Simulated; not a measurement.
# The crystal structure of Mn₃Sn

Mn₃Sn in the hexagonal space group P6₃/mmc, a = 5.383 Å and c = 4.307 Å. This is the relaxed structure, by PBE with D3(BJ) dispersion.

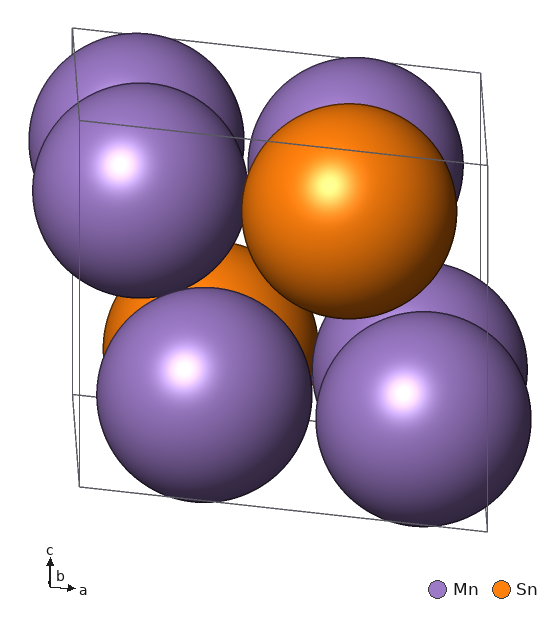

Balls are drawn so that nearest neighbours touch.

Each Mn has eight Mn and four Sn neighbours, 2.49–2.89 Å away, at the corners of a distorted anticuboctahedron. Each Sn has twelve Mn neighbours, 2.69–2.72 Å away, at the corners of an anticuboctahedron.

The conventional cell holds 2 formula units in 108.1 Å³, which makes a density of 8.71 g/cm³.

The run (cell relaxation, PBE+D3(BJ), spin-polarised, Mn3Sn, 8 atoms, k-mesh 6×6×6, cutoff 420 eV) took 94 s on 8 threads of Arm Neoverse V2, shared host.
